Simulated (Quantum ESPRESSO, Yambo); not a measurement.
# A GW chain in Yambo: CsI (Pm-3m), part 3 of 3

How does a plane-wave GW calculation on CsI (Pm-3m) run from the first input to the gap?

Quantum ESPRESSO 7.5 and Yambo 5.3.0; PBE and many-body steps on it, plane waves. Known limits of the many-body steps: not at the basis limit; no spin-orbit coupling.

So far. Step 3 (Bands along the symmetry lines): The gap is 3.887 eV, as in the run before at this level. Step 4 (Empty states on the mesh, 4×4×4 mesh, 179 bands): On this mesh the gap is 3.887 eV.

## 6. Screening and self-energy, 4×4×4 mesh, 179 bands, screening to 156.5 eV

G0W0 replaces the xc potential by the self-energy, built once from these orbitals. Only a window of levels is corrected, while the sums run over the empty bands that the input names.

This step: G0W0 on PBE, plane waves, norm-conserving pseudopotentials.

Input file gw1.in:

```
HF_and_locXC
gw0
dyson
ppa
em1d
rim_cut
RandQpts= 1000000
RandGvec= 1 RL
EXXRLvcs= 76 Ry
VXCRLvcs= 304 Ry
Chimod= "HARTREE"
% BndsRnXp
 1 | 179 |
%
NGsBlkXp= 11.5 Ry
% LongDrXp
 1 | 1 | 1 |
%
% GbndRnge
 1 | 179 |
%
DysSolver= "n"
ExtendOut
PPAPntXp= 27.21138 eV
% QPkrange
 6 | 6 | 16 | 19 |
 1 | 1 | 16 | 19 |
%
```

Command:

```console
$ OMP_NUM_THREADS=1 mpirun -n 8 yambo -F gw1.in -J gw1 -C gw1 > gw1.log
```

The log of the run:

```text
 Yambo, version 5.3.0

 [02] CORE Variables Setup
 =========================

  [... cell, symmetries and grids as in the set-up ...]

  [02.05] Energies & Occupations
  ==============================

  [X] === General ===
  [X] Electronic Temperature                        :  0.000000  0.000000 [eV K]
  [X] Bosonic    Temperature                        :  0.000000  0.000000 [eV K]
  [X] Finite Temperature mode                       : no
  [X] El. density                                   :  0.35700E+24 [cm-3]
  [X] Fermi Level                                   :  4.500340 [eV]

  [X] === Gaps and Widths ===
  [X] Conduction Band Min                           :  3.887359 [eV]
  [X] Valence Band Max                              :  0.000000 [eV]
  [X] Filled Bands                                  :  17
  [X] Empty Bands                                   :   18  179
  [X] Direct Gap                                    :  3.972813 [eV]
  [X] Direct Gap localized at k                     :  1
  [X] Indirect Gap                                  :  3.887359 [eV]
  [X] Indirect Gap between kpts                     :   6   1
  [X] Last valence band width                       :  1.295029 [eV]
  [X] 1st conduction band width                     :  3.311567 [eV]

 [03] Transferred momenta grid and indexing
 ==========================================

 IBZ Q-points                                      :  10
 BZ  Q-points                                      :   64

 K/Q-points units:
 rlu = crystal or reduced units; cc = cartesian coordinates; iku = interal k-units

 Q [ 1]         [rlu]:  0.000000  0.000000  0.000000
 Q [ 2]         [rlu]:  0.000000  0.000000  0.250000
 Q [ 3]         [rlu]:  0.000000  0.000000 -0.500000
 Q [ 4]         [rlu]:  0.000000  0.250000  0.250000
 Q [ 5]         [rlu]:  0.000000  0.250000 -0.500000
 Q [ 6]         [rlu]:  0.000000 -0.500000 -0.500000
 Q [ 7]         [rlu]:  0.250000  0.250000  0.250000
 Q [ 8]         [rlu]:  0.250000  0.250000 -0.500000
 Q [ 9]         [rlu]:  0.250000 -0.500000 -0.500000
 Q [10]         [rlu]: -0.500000 -0.500000 -0.500000

 [04] Coloumb potential Random Integration (RIM)
 ===============================================

  [04.01] RIM initialization
  ==========================

  * Diagonal components only detected *

  8 x (sBL volume)        :  0.048244 [a.u.]
  sBZ random points       :  1000000
  Points outside the sBZ  :   7992674
  RL volume               :  0.385954 [a.u.]
  Integrated volume       :  0.386308 [a.u.]

  [04.02] RIM integrals
  =====================

  Gamma point sphere radius             :  0.066034 [a.u.]
  Points outside the sphere             :   799758
  [Int_sBZ(q=0) 1/q^2]*(Vol_sBZ)^(-1/3) =:  7.677921
                                 should be <:  7.795600

  Summary of Coulomb integrals for non-metallic bands |Q|[au] RIM/Bare

  Q [1] 0.100000E-4 0.984904 * Q [2] 0.182020 1.050352
  Q [4] 0.257415 1.048056 * Q [7] 0.315267 1.034451
  Q [3] 0.364040 1.019613 * Q [5] 0.407009 1.017752
  Q [8] 0.445856 1.015471 * Q [6] 0.514830 1.012155
  Q [9] 0.546059 1.010963 * Q [10] 0.630535 1.008585

 [05] Dipoles
 ============

  [05.01] Setup: observables and procedures
  =========================================

  [WARNING] [x,Vnl] slows the Dipoles computation. To neglect it rename the ns.kb_pp file

 [06] Dynamic Dielectric Matrix (PPA)
 ====================================

 [SLK-Inversion]  Pools        :  2
 [SLK-Inversion]  BLACS grid   :  2  2

 [WR./gw1//ndb.pp]---------------------------------------------------------------
  Brillouin Zone Q/K grids (IBZ/BZ)                :   10   64   10   64
  RL vectors                                       :   8829 [WF]
  Coulomb cutoff potential                         : none
  Electronic Temperature                           :  0.000000 [K]
  Bosonic    Temperature                           :  0.000000 [K]
  PPA    diel. fun.  energies                      : Perdew, Burke & Ernzerhof(X)+Perdew, Burke & Ernzerhof(C)
  wavefunctions                                    : Perdew, Burke & Ernzerhof(X)+Perdew, Burke & Ernzerhof(C)
  Global Gauge                                     : length
  X matrix size                                    :   485
  X band range                                     :    1  179
  X e/h energy range                               : -1.000000 -1.000000 [eV]
  X Time ordering                                  : R
  X Hxc Kernel                                     : HARTREE
  X Drude frequency                                :  0.000000  0.000000
  X poles                                          :  100.0000 [o/o]
  RL vectors in the sum                            :   8829
  [r,Vnl] included                                 : yes
  Field direction                                  :  0.577350E-5  0.577350E-5  0.577350E-5
  BZ energy Double Grid                            : no
  BZ energy DbGd points                            : 0
  BZ Q point size factor                           : -1.000000
  X Optical Averaged directions                    : none

 [07] Local Exchange-Correlation + Non-Local Fock
 ================================================

 [VXC] Plane waves :   57555
 [EXS] Plane waves :   7153

 QP @ state[ 1 ] K range:  1  1
 QP @ state[ 1 ] b range:  16  19
 QP @ state[ 2 ] K range:   6   6
 QP @ state[ 2 ] b range:  16  19

 [xc] Functional : Perdew, Burke & Ernzerhof(X)+Perdew, Burke & Ernzerhof(C)
 [xc] LIBXC used to calculate xc functional
  PP Number of Atomic Species                      :  2
  NLCC RL compoments                               :   57555
  PP Number of Atomic Species                      :  2
  NLCC RL compoments                               :   57555

 [xc] E_xc :  -25.08192 [Ha]
      E_xc :  -50.16385 [Ry]

  Local XC kind (lXC) : Perdew, Burke & Ernzerhof(X)+Perdew, Burke & Ernzerhof(C)
  Non-Local XC kind (nlXC) : Hartree-Fock

  Corrections @ K [1] :  [eV]
 <16|nlXC|16> = -16.09340  0.45262E-18 <16|lXC|16> = -13.12567  0.000000
 <17|nlXC|17> = -16.09346  0.44569E-17 <17|lXC|17> = -13.12567  0.000000
 <18|nlXC|18> = -3.927437  0.15251E-17 <18|lXC|18> = -7.598693 -0.47204E-16
 <19|nlXC|19> = -3.361523  0.45345E-18 <19|lXC|19> = -7.045202  0.000000

  Corrections @ K [6] :  [eV]
 <16|nlXC|16> = -15.58551  0.28828E-17 <16|lXC|16> = -12.30860 -0.37763E-15
 <17|nlXC|17> = -16.17147  0.38042E-17 <17|lXC|17> = -13.22670  0.000000
 <18|nlXC|18> = -3.298994  0.16796E-17 <18|lXC|18> = -6.996226 -0.18882E-15
 <19|nlXC|19> = -4.113268  0.12733E-17 <19|lXC|19> = -7.987631  0.000000

 [08] Dyson equation: Newton solver
 ==================================

  [08.01] G0W0 (W PPA)
  ====================

  [  GW  ] Bands range     :    1  179
  [GW/PPA] G damping       :  0.100000 [eV]

  QP @ state[ 1 ] K range:  1  1
  QP @ state[ 1 ] b range:  16  19
  QP @ state[ 2 ] K range:   6   6
  QP @ state[ 2 ] b range:  16  19

   Sc/G bands                                       :    1  179
   Sc/G damping                                     :  0.100000 ev
   Sc bands terminator                              : no
   Sx RL components                                 :   7153

   QP @ state[ 1 ] K range                          :  1  1
   QP @ state[ 1 ] b range                          :  16  19
   QP @ state[ 2 ] K range                          :   6   6
   QP @ state[ 2 ] b range                          :  16  19
   GF energies kind                                 : Perdew, Burke & Ernzerhof(X)+Perdew, Burke & Ernzerhof(C)
   GF WF`s kind                                     : Perdew, Burke & Ernzerhof(X)+Perdew, Burke & Ernzerhof(C)
   Xs energies kind                                 : Perdew, Burke & Ernzerhof(X)+Perdew, Burke & Ernzerhof(C)
   Xs WF`s kind                                     : Perdew, Burke & Ernzerhof(X)+Perdew, Burke & Ernzerhof(C)

 [11] Game Over & Game summary
```

This step gave:

```yaml
g0w0_gap_on_the_points_computed: 5.676 eV
starting_gap_on_the_mesh: 3.887 eV
k_of_the_valence_top: 0, -0.5, -0.5
k_of_the_conduction_bottom: 0, 0, 0
least_direct_g0w0_gap_on_the_computed_points: 5.776 eV
z_at_the_valence_top: 0.8177
z_at_the_conduction_bottom: 0.8558
```

The gap on the mesh goes from 3.89 eV to 5.68 eV, a correction of +1.79 eV.

Limits: finite bands, cutoff and mesh; no spin-orbit coupling. v1 is the top filled band, c1 the lowest empty one. The levels before and after the correction (eV, zero at the valence-band top of each column):

```
           conduction bottom  valence top
Kohn-Sham               3.89         0.00
     G0W0               5.68         0.00
```

```
                      level  energy (eV)
Kohn-Sham           Γ v2-v1       -0.085
Kohn-Sham              Γ c1        3.887
Kohn-Sham              Γ c2        4.208
Kohn-Sham  (0 -0.5 -0.5) v2       -0.852
Kohn-Sham  (0 -0.5 -0.5) v1        0.000
Kohn-Sham  (0 -0.5 -0.5) c1        4.270
Kohn-Sham  (0 -0.5 -0.5) c2        4.944
     G0W0           Γ v2-v1       -0.100
     G0W0              Γ c1        5.676
     G0W0              Γ c2        6.064
     G0W0  (0 -0.5 -0.5) v2       -0.999
     G0W0  (0 -0.5 -0.5) v1        0.000
     G0W0  (0 -0.5 -0.5) c1        6.102
     G0W0  (0 -0.5 -0.5) c2        6.904
```

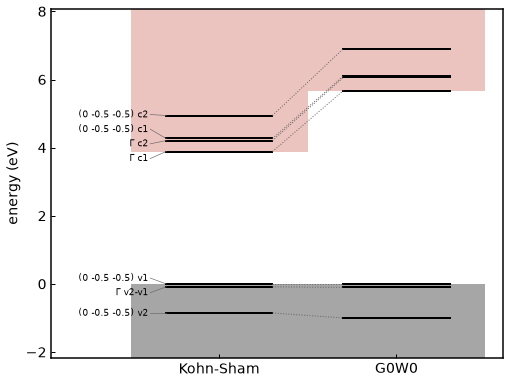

Levels before and after the correction. Shaded: valence and conduction bands.

## 7. Where the time went

Times are wall times on the hardware named with each run, good to a factor of about two.

```
                          step   time  memory (GiB)
                  ground state  6.9 s          0.72
bands along the symmetry lines  6.6 s          0.63
      empty states on the mesh   20 s          0.91
```

## 8. Results

```
PBE gap              : 3.89 eV, indirect
G0W0 gap on the mesh : 5.68 eV
GW settings          : 4×4×4 mesh, 179 bands, screening to 156.5 eV, Godby-Needs plasmon pole
known limits         : not at the basis limit; no spin-orbit coupling
```

**Reading.** G0W0 moves the gap on the mesh from 3.89 eV to 5.68 eV (+1.79 eV), with Z of 0.82 and 0.86 at the edges. Only 2 of the mesh's irreducible points were corrected, so a valley elsewhere could overtake. The dearest step here is «screening and self-energy». Bands and cutoff are finite, so the gap is not at the basis limit. The miss can reach some tenths of an eV and take either sign; the mesh is an error of its own. In the G0W0 run levels were corrected at 2 k points alone, so a gap called «on the mesh» is the least over those, and an edge elsewhere would be missed. The many-body steps are scalar-relativistic: spin-orbit coupling is not in them.

[Paths, hosts, dates, memory and timing lines, banners, echoed tables and standing remarks are left out of the program output.]

[Logs are printed without paths, hosts, clocks, repeated set-up lines and the standing remarks that a program may print on its own settings, such as how far it seeks lower states.]

[Runs of the session that timed out or met a known fault of the program may be left out.]

[Hosts, paths, dates, database ids (printed as entryN), source tags and the programs' standing remarks are cut or masked in the printed files.]
